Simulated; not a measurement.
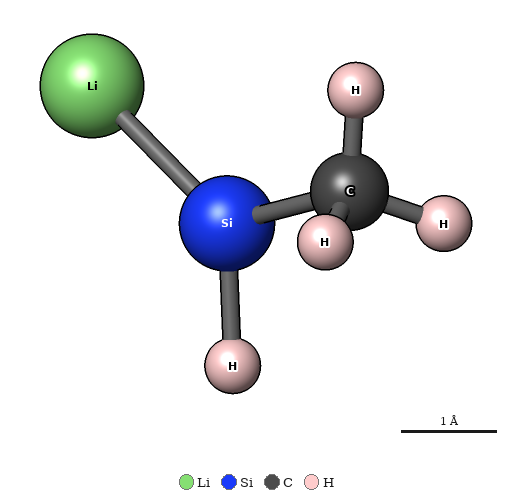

*The structure (ball-and-stick view, seen at a tilt). Sticks mark near contacts.*

**Run report: CH4LiSi, single-point calculation**

System: CH4LiSi, multiplicity 2, SMILES [Li][SiH]C.
Method: UHF-CCSD(T), frozen core/def2-TZVPP.

The geometry is a minimum found at another level. The geometry comes from this level: PBE0-D4/def2-TZVP.

The input
```yaml
crystal:
  periodic: [false, false, false]
  atoms:
    - {symbol: Li, position_ang: [-2.947113, -0.896659, 0.157165]}
    - {symbol: Si, position_ang: [-0.599193, -0.774736, -0.096653]}
    - {symbol: C, position_ang: [0.621848, 0.679656, 0.073880]}
    - {symbol: H, position_ang: [0.290334, -1.938554, -0.457971]}
    - {symbol: H, position_ang: [1.161194, 0.849126, -0.862732]}
    - {symbol: H, position_ang: [0.105880, 1.605357, 0.337824]}
    - {symbol: H, position_ang: [1.367040, 0.475811, 0.848477]}
basis:
  gaussian: {orbitals: def2-TZVPP}
magnetization: {spin_polarized: true, initial_magnetization: 1}
correlation: {method: ccsd_t}
scf: {omitted_lower_state_checks: [cluster_reference]}
```

Hardware: 2 threads of Arm Neoverse V1, 23 GiB of memory available, shared host.

Command:
```bash
dft run in.yaml --threads 2 --pin off --events-out ev --progress --plain --max-ram 4352MiB
```

The program's output
```
Functional definition: HF
  name "HF"
  cite "Fock, Z. Phys. 61, 126 (1930) doi:10.1007/BF01340294"
  parent pbe
  exchange = exact_x
  correlation = 0
these checks for a lower state are left out or cut short: cluster_reference
877 factors; integrals over basis functions are off by at most 9.3e-4 eV
mean field evaluation 1: about -9156.1310 eV, gradient 1.9e1 eV
mean field evaluation 2: about -9156.1332 eV, gradient 1.9e1 eV
mean field evaluation 4: about -9158.3154 eV, gradient 1.9e0 eV
mean field evaluation 8: about -9158.3697 eV, gradient 2.0e-3 eV
mean field evaluation 16: about -9157.7181 eV, gradient 4.0e0 eV
mean field -9158.36968510 eV, -336.5638781616 hartree, gradient 9.1e-6 eV, S^2 0.770676; 1 other end points of the search recorded, 0 dependent functions left out
6 core orbitals not correlated: weight in the atoms' cores, before any rotation towards them, 1.000 or more for the frozen orbitals, at most 0.000 for the correlated occupied ones
reference -9158.36968510 eV, -336.5638781616 hartree; 8, 7 occupied and 134, 135 virtual orbitals, 877 factors
second order -8.93695076 eV of doubles, -0.00000000 eV of singles
cycle   1  -9.68155510 eV  change   -7.4e-1 eV  update   7.2e-2
cycle   2  -9.98545085 eV  change   -3.0e-1 eV  update   2.5e-2
cycle   3  -10.01539097 eV  change   -3.0e-2 eV  update   9.2e-3
cycle   4  -10.01222313 eV  change    3.2e-3 eV  update   3.4e-3
cycle   5  -10.01171932 eV  change    5.0e-4 eV  update   1.3e-3
cycle   6  -10.01174763 eV  change   -2.8e-5 eV  update   5.4e-4
cycle   7  -10.01173545 eV  change    1.2e-5 eV  update   2.2e-4
cycle   8  -10.01174996 eV  change   -1.5e-5 eV  update   1.0e-4
cycle   9  -10.01175711 eV  change   -7.2e-6 eV  update   4.4e-5
cycle  10  -10.01174447 eV  change    1.3e-5 eV  update   2.0e-5
cycle  11  -10.01174694 eV  change   -2.5e-6 eV  update   9.4e-6
```

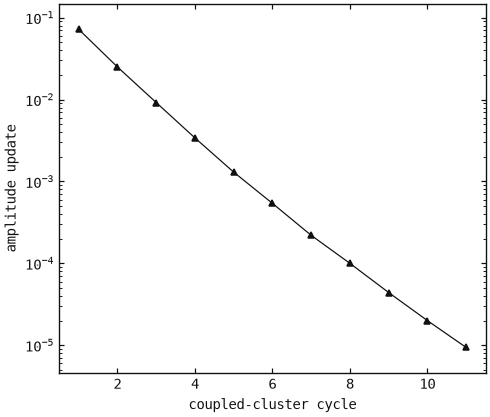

*Convergence of the coupled-cluster equations: amplitude update against the coupled-cluster cycle.*

The residual falls at every step.

```
perturbative correction -0.35114006 eV, -0.0129041591 hartree
Total energy: -9168.73257210 eV, -336.9447072346 hartree
Checks for a lower state left out: cluster_reference
```

Results in brief

- outcome: converged
- total energy: −9168.7326 eV
- mean-field energy: −9158.3697 eV
- CCSD correlation: −10.0117 eV
- (T) correction: −0.3511 eV
- T1 diagnostic: 0.013
- ⟨S²⟩: 0.771
- SCF solution under orbital rotations: stable
- wall time: 35 s (CPU time 68 s)
- peak memory: 2.1 GiB
